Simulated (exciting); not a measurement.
# Core excitons at the Ba L₃ edge of BaO, part 2 of 3

How far do the exchange and direct terms reshape the Ba L₃ edge of BaO?

exciting sodium; X-ray absorption, core-level Bethe-Salpeter equation, exchange and statically screened direct term, Tamm-Dancoff, all-electron LAPW+lo LDA.

So far. Step 3 (A richer basis for the empty states): Against the first ground state the total energy moves by -22 meV an atom and the gap by -0.01 eV.

The database entry behind the starting cell differs from later determinations by our own check (about 0.7 % short), so it need not match the best structure at ambient conditions.

### Step 4. Screening, kernels and BSE for Ba atom 1

The absorber has 6 O at 2.75 Å (octahedral, site symmetry m-3m).

Input file input.xml:

```
<input>
  <title>BaO</title>
  <structure speciespath="." autormt="false" epslat="1.0e-5">
    <crystal>
      <basevect>0.0000000000 5.1967468418 5.1967468418</basevect>
      <basevect>5.1967468418 0.0000000000 5.1967468418</basevect>
      <basevect>5.1967468418 5.1967468418 0.0000000000</basevect>
    </crystal>
    <species speciesfile="Ba.xml" rmt="2.464">
      <atom coord="0.0000000000 0.0000000000 0.0000000000"/>
    </species>
    <species speciesfile="O.xml" rmt="2.300">
      <atom coord="0.5000000000 0.5000000000 0.5000000000"/>
    </species>
  </structure>
  <groundstate do="skip" xctype="LDA_PW" ngridk="4 4 4" rgkmax="7" gmaxvr="14" nempty="8" swidth="0.001" maxscl="100" epsengy="1e-5"/>
  <xs xstype="BSE" ngridk="4 4 4" ngridq="4 4 4" vkloff="0.097 0.273 0.493" rgkmax="7" nempty="33" gqmax="3" lmaxapwwf="5" lmaxemat="3" broad="0.06100" tevout="true">
    <energywindow intv="188.853 190.470" points="439"/>
    <screening screentype="full" nempty="50"/>
    <BSE xas="true" xasspecies="1" xasatom="1" xasedge="L3" bsetype="singlet" nstlxas="1 29"/>
    <qpointset>
      <qpoint>0 0 0</qpoint>
    </qpointset>
    <plan>
      <doonly task="xsgeneigvec"/>
      <doonly task="writepmatxs"/>
      <doonly task="scrgeneigvec"/>
      <doonly task="scrwritepmat"/>
      <doonly task="screen"/>
      <doonly task="scrcoulint"/>
    </plan>
  </xs>
</input>
```

Input file input.xml for the exchange start (cutoff and plan only):

```
  gqmax="2"
  <plan>
    <doonly task="exccoulint"/>
  </plan>
```

Input file input.xml for the last start (plan only):

```
  <plan>
    <doonly task="bse"/>
  </plan>
```

Command:

```
$ OMP_NUM_THREADS=1 mpirun -n 2 exciting
$ OMP_NUM_THREADS=1 mpirun -n 2 exciting
$ OMP_NUM_THREADS=2 exciting
```

Numbers of over 12 decimals in the logs are rounded to 6 here.

Output:

```text
| EXCITING SODIUM started for task xsgeneigvec ( 301)                          =
One-shot GS runs for BSE calculations
One-shot GS runs for k+qmt/2 grids
Info(xsgeneigvec): Generating eigenvectors for Q-point      1
Info(xsgeneigvec): Generation of eigenvectors finished
| EXCITING SODIUM started for task writepmatxs ( 320)                          =
Info(writepmatxs): Momentum matrix elements finished
| EXCITING SODIUM started for task scrgeneigvec ( 401)                         =
One-shot GS runs for BSE calculations
One-shot GS runs for k+qmt/2 grids
Info(xsgeneigvec): Generating eigenvectors for Q-point      1
Using screening GS parameters.
Info(xsgeneigvec): Generation of eigenvectors finished
| EXCITING SODIUM started for task scrwritepmat ( 420)                         =
Info(writepmatxs): Momentum matrix elements finished
Info(scrwritepmat): Momentum matrix elements for screening finished
| EXCITING SODIUM started for task screen ( 430)                               =
Info(screenlauncher): Calculating screening for unshifted q-grid.
Info(screenlauncher): Number of q points:       8
Info(screenlauncher): lowest (partially)  unoccupied state:     14
Info(screenlauncher): highest (partially) occupied state  :     13
Info(screenlauncher): number of occupied states considered:   13
Info(screenlauncher): number of unoccupied states considered:   51
Info(screenlauncher): Starting loop over q-points
Info(screenlauncher): Screening for unshifted q-grid finished
Info(screenlauncher): Screening finished
| EXCITING SODIUM started for task scrcoulint ( 440)                           =
Info(scrcoulintlauncher): Setting up screened Coulomb interaction matrix W.
Info(scrcoulintlauncher): Using momentum transfer vectors from list :   1 to  1
Info(scrcoulintlauncher): Calculating screened Coulomb interaction matrix W
Info(scrcoulintlauncher): Momentum transfer list index: iqmt=  1
Info(scrcoulintlauncher): Momentum transfer: vqmtl=   0.000   0.000   0.000
Info(scrcoulintlauncher): Calculating RR block of W
Info(scrcoulint): Inspecting occupations...
Info(setranges_modxs): Number of non-reduced k-points:       64
Info(setranges_modxs): Number of states considered:       47
Info(setranges_modxs): Number of (partially) occupied states:       36
Info(setranges_modxs): Highest (partially) occupied states:       13
Info(setranges_modxs): Number of (partially) unoccupied states:       34
Info(setranges_modxs): Lowest (partially) unoccupied states:       14
Info(scrcoulint): Selecting transitions...
Info(select_transitions): Inspecting transitions in the  band interval:
  lowest occupied state:   7
  highest occupied state:  10
  lowest unoccupied state:  14
  highest unoccupied state:  42
  Opening gap with a scissor of:      0.000/H      0.000/eV
Info(select_transitions): Number of participating transitions:    7424
Info(scrcoulint): Size of file SCCLI will be about     0.417061 GB
Info(scrcoulint): Using q-grid
Info(scrcoulint): Number of reduced q-points:      8
Info(scrcoulint): Number of non-reduced q-points:     64
Info(scrcoulint): Calculating W(G1,G2,qr) fourier coefficients
Info(scrcoulint): Calculating W matrix elements
Info(scrcoulintlauncher): Screened coulomb interaction finished for iqmt=   1
| EXCITING SODIUM started for task exccoulint ( 441)                           =
Info(exccoulintlauncher): Setting up exchange interaction matrix V.
Info(exccoulintlauncher): Using momentum transfer vectors from list :   1 to  1
Info(exccoulintlauncher):Calculating exchange interaction matrix V
Info(exccoulintlauncher): Momentum transfer list index: iqmt=  1
Info(exccoulintlauncher): Momentum transfer: vqmtl=   0.000   0.000   0.000
Info(exccoulintlauncher): Calculating RR block of V
Info(exccoulint): Inspecting occupations...
Info(setranges_modxs): Number of non-reduced k-points:       64
Info(setranges_modxs): Number of states considered:       47
Info(setranges_modxs): Number of (partially) occupied states:       36
Info(setranges_modxs): Highest (partially) occupied states:       13
Info(setranges_modxs): Number of (partially) unoccupied states:       34
Info(setranges_modxs): Lowest (partially) unoccupied states:       14
Info(exccoulint): Selecting transitions...
Info(select_transitions): Inspecting transitions in the  band interval:
  lowest occupied state:   7
  highest occupied state:  10
  lowest unoccupied state:  14
  highest unoccupied state:  42
  Opening gap with a scissor of:      0.000/H      0.000/eV
Info(select_transitions): Number of participating transitions:    7424
Info(exccoulint): Size of file EXCLI will be about     0.417061 GB
Info(exccoulint): Generating plane wave matrix elements for momentum transfer iqmt=   1
  Timing (in seconds)	   :     584.084
Info(exccoulint): Generating V matrix elements
Info(exccoulint): Zeroing Coulomb potential at G+qmt index:  1
Info(exccoulintlauncher): Exchange interaction finished for iqmt=   1
| EXCITING SODIUM started for task bse ( 445)                                  =
Info(bselauncher): Init time:    1.172039
Info(bselauncher): Setting up and diagonalizing BSE Hamiltonian.
Info(bselauncher): Using momentum transfer vectors from list :   1 to  1
Info(bselauncher): Distributing qmt-points over   1 processes.
Info(bselauncher): BSE type: singlet
Info(bselauncher): Momentum transfer list index: iqmt=  1
Info(bselauncher): Momentum transfer: vqmtl=   0.000   0.000   0.000
Info(bse): Inspecting occupations...
Info(setranges_modxs): Number of non-reduced k-points:       64
Info(setranges_modxs): Number of states considered:       47
Info(setranges_modxs): Number of (partially) occupied states:       36
Info(setranges_modxs): Highest (partially) occupied states:       13
Info(setranges_modxs): Number of (partially) unoccupied states:       34
Info(setranges_modxs): Lowest (partially) unoccupied states:       14
Info(select_transitions): Inspecting transitions in the  band interval:
  lowest occupied state:   7
  highest occupied state:  10
  lowest unoccupied state:  14
  highest unoccupied state:  42
  Opening gap with a scissor of:      0.000/H      0.000/eV
Info(select_transitions): Number of participating transitions:    7424
Info(bse): Selecting transitions...
Info(bse):bsegap (eV):  5151.167995
Info(bse): Assembling BSE matrix
  RR/RA blocks of global BSE-Hamiltonian:
  Size of the Hamiltonian:    7424
  Number of k-points:      64
  Distributing matrix to   1 processes
  Local matrix shape   7424 x  7424
Info(bse): max local RAM needed for BSE matrices ~     0.821289 GB
Info(setup_bse_block): Setting up RR part of hamiltonian
Info(setup_bse_block): Singlet spin state
Info(bse): Diagonalizing RR Hamiltonian (TDA)
Info(bse): Invoking Lapack routine ZHEEVR
      7424 eigen solutions found in the interval:
         i1=       1 i2=    7424
Info(bse): Writing excition energies and oscillator strengths to text file.
Info(makespectrum_dist): Making spectrum using formula for coupling with time reversed AR basis.
Info(makespectrum_dist): Using formalism for vanishing momentum transfer.
Info(writederived): Writing quantities derived from the macroscopic dielectric function.
Info(bselauncher): Spectrum finished for iqmt=  1
Info(bselauncher): All done for BSE type singlet
```

Run time: 24 min. Hardware: 2 MPI ranks of Arm Neoverse V1, shared host.

Wall time by task: xsgeneigvec 5.1 s, writepmatxs 19 s, scrgeneigvec 2.9 s, scrwritepmat 2.7 s, screen 72 s, scrcoulint 6.4 min, exccoulint 9.8 min, bse 5.7 min.

The Ba L₃ spectrum of Ba atom 1 (energy from the Kohn–Sham onset, core level to the lowest empty state found on the meshes used, 5150.96 eV; the ground-state mesh sets it, and the shifted mesh has its lowest transition 0.20 eV above it; Im ε scaled to the maximum of the singlet run; cut below the end of the band set):

```tsv
E (eV)	Im ε
-12.0	0.03
-11.0	0.03
-10.0	0.04
-9.0	0.04
-8.0	0.05
-7.0	0.06
-6.0	0.08
-5.0	0.11
-4.0	0.15
-3.0	0.22
-2.0	0.36
-1.0	0.57
0.0	0.73
1.0	0.82
2.0	0.96
3.0	0.96
4.0	0.76
5.0	0.61
6.0	0.52
7.0	0.47
8.0	0.40
9.0	0.32
10.0	0.28
11.0	0.27
12.0	0.27
13.0	0.28
14.0	0.29
15.0	0.29
16.0	0.30
17.0	0.33
18.0	0.33
19.0	0.31
20.0	0.30
21.0	0.30
22.0	0.31
23.0	0.32
24.0	0.31
25.0	0.27
26.0	0.24
27.0	0.23
```

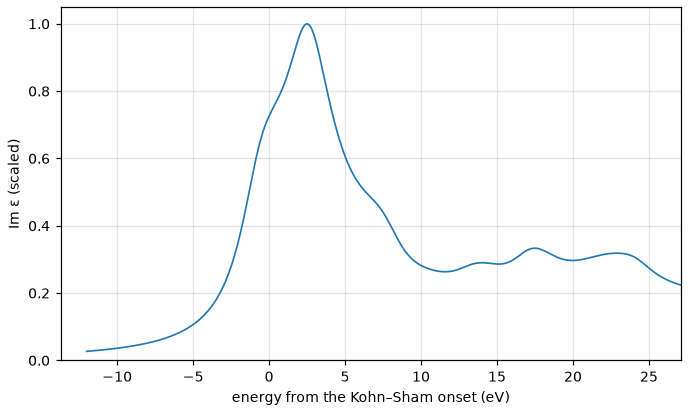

The Ba L₃ edge of Ba atom 1.

Maxima (height): 2.5 eV (1.00), 17.5 eV (0.33) and 22.9 eV (0.32).

The Hamiltonian has 7424 rows. The lowest groups of eigenvalues and the brightest ones, on the scale above (the program counts from the shifted mesh's onset, 0.20 eV higher). Core spinors bring spin-forbidden partners, so dark means forbidden by spin or by symmetry, and the shifted mesh splits states that symmetry would keep together:

```tsv
energy (eV)	states within 10 meV	relative strength
-4.990	4	dark
-4.878	6	dark
-4.867	6	dark
-4.857	6	dark
-4.841	2	dark
-4.831	4	dark
-0.683	4	0.41
-0.592	8	1.00
0.225	4	0.14
0.437	4	0.15
2.463	4	0.82
2.542	4	0.48
2.643	4	0.23
```

### Step 5. Independent particles

Changes to input.xml since step 4:

```diff
@@ -19,3 +19,3 @@
     <screening screentype="full" nempty="50"/>
-    <BSE xas="true" xasspecies="1" xasatom="1" xasedge="L3" bsetype="singlet" nstlxas="1 29"/>
+    <BSE xas="true" xasspecies="1" xasatom="1" xasedge="L3" bsetype="IP" nstlxas="1 29"/>
     <qpointset>
@@ -24,8 +24,3 @@
     <plan>
-      <doonly task="xsgeneigvec"/>
-      <doonly task="writepmatxs"/>
-      <doonly task="scrgeneigvec"/>
-      <doonly task="scrwritepmat"/>
-      <doonly task="screen"/>
-      <doonly task="scrcoulint"/>
+      <doonly task="bse"/>
     </plan>
```

Command:

```
$ OMP_NUM_THREADS=2 exciting
```

Output:

```text
| EXCITING SODIUM started for task bse ( 445)                                  =
Info(bselauncher): Init time:    1.163477
Info(bselauncher): Setting up and diagonalizing BSE Hamiltonian.
Info(bselauncher): Using momentum transfer vectors from list :   1 to  1
Info(bselauncher): Distributing qmt-points over   1 processes.
Info(bselauncher): BSE type: IP
Info(bselauncher): Momentum transfer list index: iqmt=  1
Info(bselauncher): Momentum transfer: vqmtl=   0.000   0.000   0.000
Info(bse): Inspecting occupations...
Info(setranges_modxs): Number of non-reduced k-points:       64
[...]
highest unoccupied state:  42
  Opening gap with a scissor of:      0.000/H      0.000/eV
Info(select_transitions): Number of participating transitions:    7424
Info(bse): Selecting transitions...
Info(bse):bsegap (eV):  5151.167995
Info(bse): IP requested, nothing much to do
Info(bse): Writing excition energies and oscillator strengths to text file.
Info(makespectrum_dist): Making spectrum using formula for coupling with time reversed AR basis.
Info(makespectrum_dist): Using formalism for vanishing momentum transfer.
Info(writederived): Writing quantities derived from the macroscopic dielectric function.
Info(bselauncher): Spectrum finished for iqmt=  1
Info(bselauncher): All done for BSE type IP
```

Run time: 3 s. Hardware: 2 threads.

Maxima (height): 7.2 eV (0.75), 14.7 eV (0.34), 19.1 eV (0.40) and 24.9 eV (0.42). Against the singlet run the r.m.s. difference is 58 %. Moving the earlier curve by +4.6 eV leaves 19 %. The highest maximum lies at 7.2 eV (0.75), against 2.5 eV (1.00).

### Step 6. Exchange alone

Changes to input.xml since step 5:

```diff
@@ -19,3 +19,3 @@
     <screening screentype="full" nempty="50"/>
-    <BSE xas="true" xasspecies="1" xasatom="1" xasedge="L3" bsetype="IP" nstlxas="1 29"/>
+    <BSE xas="true" xasspecies="1" xasatom="1" xasedge="L3" bsetype="RPA" nstlxas="1 29"/>
     <qpointset>
```

Command:

```
$ OMP_NUM_THREADS=2 exciting
```

Output:

```text
| EXCITING SODIUM started for task bse ( 445)                                  =
Info(bselauncher): Init time:    1.164219
Info(bselauncher): Setting up and diagonalizing BSE Hamiltonian.
Info(bselauncher): Using momentum transfer vectors from list :   1 to  1
Info(bselauncher): Distributing qmt-points over   1 processes.
Info(bselauncher): BSE type: RPA
Info(bselauncher): Momentum transfer list index: iqmt=  1
Info(bselauncher): Momentum transfer: vqmtl=   0.000   0.000   0.000
Info(bse): Inspecting occupations...
Info(setranges_modxs): Number of non-reduced k-points:       64
[...]
Info(setup_bse_block): Setting up RR part of hamiltonian
Info(setup_bse_block): Using RPA approximation
Info(bse): Diagonalizing RR Hamiltonian (TDA)
Info(bse): Invoking Lapack routine ZHEEVR
      7424 eigen solutions found in the interval:
         i1=       1 i2=    7424
Info(bse): Writing excition energies and oscillator strengths to text file.
Info(makespectrum_dist): Making spectrum using formula for coupling with time reversed AR basis.
Info(makespectrum_dist): Using formalism for vanishing momentum transfer.
Info(writederived): Writing quantities derived from the macroscopic dielectric function.
Info(bselauncher): Spectrum finished for iqmt=  1
Info(bselauncher): All done for BSE type RPA
```

Wall time 5.8 min (2 threads).

Maxima (height): 7.2 eV (0.75), 14.7 eV (0.34), 19.1 eV (0.40) and 24.9 eV (0.42). The spectrum is that of the independent-particle run within 1 %.

### Step 7. Direct term alone

Changes to input.xml since step 6:

```diff
@@ -19,3 +19,3 @@
     <screening screentype="full" nempty="50"/>
-    <BSE xas="true" xasspecies="1" xasatom="1" xasedge="L3" bsetype="RPA" nstlxas="1 29"/>
+    <BSE xas="true" xasspecies="1" xasatom="1" xasedge="L3" bsetype="triplet" nstlxas="1 29"/>
     <qpointset>
```

Command:

```
$ OMP_NUM_THREADS=2 exciting
```

Output:

```text
| EXCITING SODIUM started for task bse ( 445)                                  =
Info(bselauncher): Init time:    1.165361
Info(bselauncher): Setting up and diagonalizing BSE Hamiltonian.
Info(bselauncher): Using momentum transfer vectors from list :   1 to  1
Info(bselauncher): Distributing qmt-points over   1 processes.
Info(bselauncher): BSE type: triplet
Info(bselauncher): Momentum transfer list index: iqmt=  1
Info(bselauncher): Momentum transfer: vqmtl=   0.000   0.000   0.000
Info(bse): Inspecting occupations...
[...]
Info(setup_bse_block): Setting up RR part of hamiltonian
Info(setup_bse_block): Triplet spin state
Info(bse): Diagonalizing RR Hamiltonian (TDA)
Info(bse): Invoking Lapack routine ZHEEVR
      7424 eigen solutions found in the interval:
         i1=       1 i2=    7424
Info(bse): Writing excition energies and oscillator strengths to text file.
Info(makespectrum_dist): Making spectrum using formula for coupling with time reversed AR basis.
Info(makespectrum_dist): Using formalism for vanishing momentum transfer.
Info(writederived): Writing quantities derived from the macroscopic dielectric function.
Info(bselauncher): Spectrum finished for iqmt=  1
Info(bselauncher): All done for BSE type triplet
```

Elapsed: 5.8 min, on 2 threads.

Maxima (height): 2.5 eV (1.00), 17.5 eV (0.33) and 22.9 eV (0.32). The spectrum is that of the singlet run within 1 %.

### Step 8. Broadening

Changed against the first singlet run: half width (eV) from 1.66 to 4.98.

Changes to input.xml since step 7:

```diff
@@ -16,6 +16,6 @@
   <groundstate do="skip" xctype="LDA_PW" ngridk="4 4 4" rgkmax="7" gmaxvr="14" nempty="8" swidth="0.001" maxscl="100" epsengy="1e-5"/>
-  <xs xstype="BSE" ngridk="4 4 4" ngridq="4 4 4" vkloff="0.097 0.273 0.493" rgkmax="7" nempty="33" gqmax="3" lmaxapwwf="5" lmaxemat="3" broad="0.06100" tevout="true">
+  <xs xstype="BSE" ngridk="4 4 4" ngridq="4 4 4" vkloff="0.097 0.273 0.493" rgkmax="7" nempty="33" gqmax="3" lmaxapwwf="5" lmaxemat="3" broad="0.18301" tevout="true">
     <energywindow intv="188.853 190.470" points="439"/>
     <screening screentype="full" nempty="50"/>
-    <BSE xas="true" xasspecies="1" xasatom="1" xasedge="L3" bsetype="triplet" nstlxas="1 29"/>
+    <BSE xas="true" xasspecies="1" xasatom="1" xasedge="L3" bsetype="singlet" nstlxas="1 29"/>
     <qpointset>
```

Command:

```
$ OMP_NUM_THREADS=2 exciting
```

Output:

```text
| EXCITING SODIUM started for task bse ( 445)                                  =
Info(bselauncher): Init time:    1.170694
Info(bselauncher): Setting up and diagonalizing BSE Hamiltonian.
Info(bselauncher): Using momentum transfer vectors from list :   1 to  1
Info(bselauncher): Distributing qmt-points over   1 processes.
Info(bselauncher): BSE type: singlet
Info(bselauncher): Momentum transfer list index: iqmt=  1
Info(bselauncher): Momentum transfer: vqmtl=   0.000   0.000   0.000
Info(bse): Inspecting occupations...
[...]
Info(setup_bse_block): Setting up RR part of hamiltonian
Info(setup_bse_block): Singlet spin state
Info(bse): Diagonalizing RR Hamiltonian (TDA)
Info(bse): Invoking Lapack routine ZHEEVR
      7424 eigen solutions found in the interval:
         i1=       1 i2=    7424
Info(bse): Writing excition energies and oscillator strengths to text file.
Info(makespectrum_dist): Making spectrum using formula for coupling with time reversed AR basis.
Info(makespectrum_dist): Using formalism for vanishing momentum transfer.
Info(writederived): Writing quantities derived from the macroscopic dielectric function.
Info(bselauncher): Spectrum finished for iqmt=  1
Info(bselauncher): All done for BSE type singlet
```

The job ended after 5.9 min (2 threads).

The spectrum differs from the singlet run by 33 % r.m.s. The highest maximum lies at 2.6 eV (0.53), against 2.5 eV (1.00). Only the width of each line changes; the area stays. A table step wider than the lines misses their tops.

```tsv
E (eV)	first run	this run
-12.0	0.03	0.07
-11.0	0.03	0.08
-10.0	0.04	0.09
-9.0	0.04	0.11
-8.0	0.05	0.13
-7.0	0.06	0.15
-6.0	0.08	0.17
-5.0	0.11	0.21
-4.0	0.15	0.25
-3.0	0.22	0.30
-2.0	0.36	0.35
-1.0	0.57	0.41
0.0	0.73	0.46
1.0	0.82	0.50
2.0	0.96	0.52
3.0	0.96	0.53
4.0	0.76	0.51
5.0	0.61	0.48
6.0	0.52	0.45
7.0	0.47	0.42
8.0	0.40	0.39
9.0	0.32	0.36
10.0	0.28	0.34
11.0	0.27	0.32
12.0	0.27	0.31
13.0	0.28	0.30
14.0	0.29	0.29
15.0	0.29	0.29
16.0	0.30	0.29
17.0	0.33	0.28
18.0	0.33	0.28
19.0	0.31	0.28
20.0	0.30	0.27
21.0	0.30	0.27
22.0	0.31	0.26
23.0	0.32	0.25
24.0	0.31	0.24
25.0	0.27	0.23
26.0	0.24	0.22
27.0	0.23	0.21
```

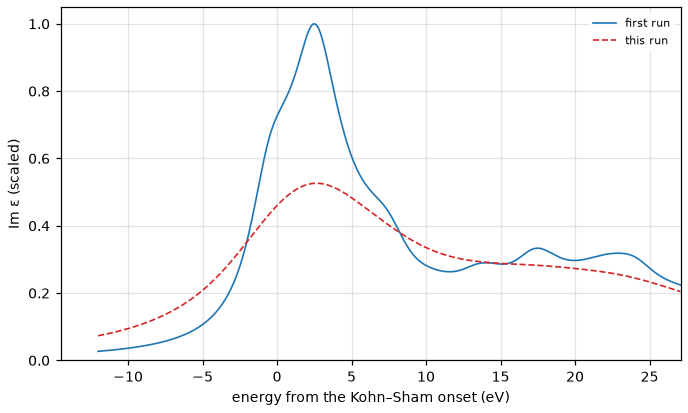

This run beside the first singlet run.

[end of part 2 of 3]

[Banner, clock and machine lines of the logs are left out without a mark of their own.]

[Logs are printed without paths, hosts, clocks, repeated set-up lines and the standing remarks that a program may print on its own settings, such as how far it seeks lower states.]

[Hosts, paths, dates, database ids (printed as entryN), source tags and the programs' standing remarks are cut or masked in the printed files.]
